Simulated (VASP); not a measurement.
## ScAl3: pressure against volume scale, fitted and tested on a withheld row

System: ScAl3, 1 Sc and 3 Al in the cell, space group Pm-3m. From the study “ScAl3 with PBEsol + D3(BJ): from relaxation to properties”.

Method: PBEsol with D3(BJ); plane waves and PAW (Sc_sv, Al) (VASP 6.6.1). Settings shared by all rows: PAW datasets (Sc_sv, Al), PAW release PBE 64, 5×5×5 k-mesh, ENCUT 400 eV, ISMEAR 1, SIGMA 0.2 eV. The k-sampling is coarse for a metal, so the Fermi level, pressures and the shape of the cell carry errors. No search among competing phases was made, and a listed structure need not be the one stable at ambient conditions. All values are for a static lattice at zero temperature.

Computed values, one withheld:

```tsv
volume scale	pressure (GPa)
0.94	7.03
0.96	?
0.98	2.10
1	-0.02
1.02	-1.94
1.04	-3.67
1.06	-5.24
```

What pressure should the row at volume scale = 0.96 hold? Fit a suitable law to the other rows.

**Law.** The bulk modulus is B = −dP/d ln V, and it changes with volume, so the pressure is fitted as a parabola in u = ln(V/1). In symbols, P = c0 + c1 u + c2 u², with pressure in GPa.

**Fit.** Least squares on 6 rows gives c0 = -0.019226, c1 = -101.297 and c2 = 203.134.

```tsv
volume scale	u	computed	fit	computed − fit
0.94	-0.061875	7.03	7.026	0.004
0.98	-0.020203	2.10	2.110	-0.010
1	0	-0.02	-0.019	-0.001
1.02	0.019803	-1.94	-1.946	0.006
1.04	0.039221	-3.67	-3.680	0.010
1.06	0.058269	-5.24	-5.232	-0.008
```

At V = 1, where u = 0, the slope gives B = −dP/d ln V = 101 GPa. The fit crosses zero pressure at u = -1.9e-4, V = 0.9998.

**Prediction.** At volume scale = 0.96, u = -0.040822, so the law predicts 4.454 GPa. The computed value is 4.45 GPa, within one unit of its last digit of the prediction. The row lies between fitted rows, so this is an interpolation. The miss is of the size of the rounding of the printed values.

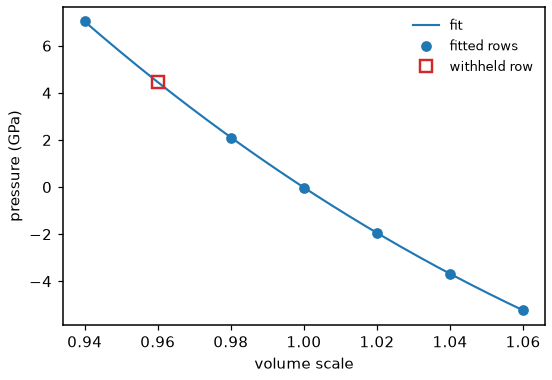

The rows, the fitted law and the withheld row.

Measured cost of this study's runs, whether or not they are used above (VASP, SCF, PBEsol+D3(BJ), ScAl3, 4 atoms, k-mesh 5×5×5, cutoff 400 eV): 7 runs, 5.6 to 6 s each, on 4 MPI ranks of Intel Xeon Platinum 8559C (Emerald Rapids), shared host.

[Lines on the potential files, build, host, timing and source positions are cut from VASP's logs without a mark.]

[Logs are printed without paths, hosts, clocks, repeated set-up lines and the standing remarks that a program may print on its own settings, such as how far it seeks lower states.]

[Hosts, paths, dates, database ids (printed as entryN), source tags and the programs' standing remarks are cut or masked in the printed files.]

[A measured line is paired with the nearest computed mode of its activity, which favours agreement.]

[In band tables of VASP the shares of atoms and orbitals are scaled to a sum of 1 inside the atoms' spheres.]
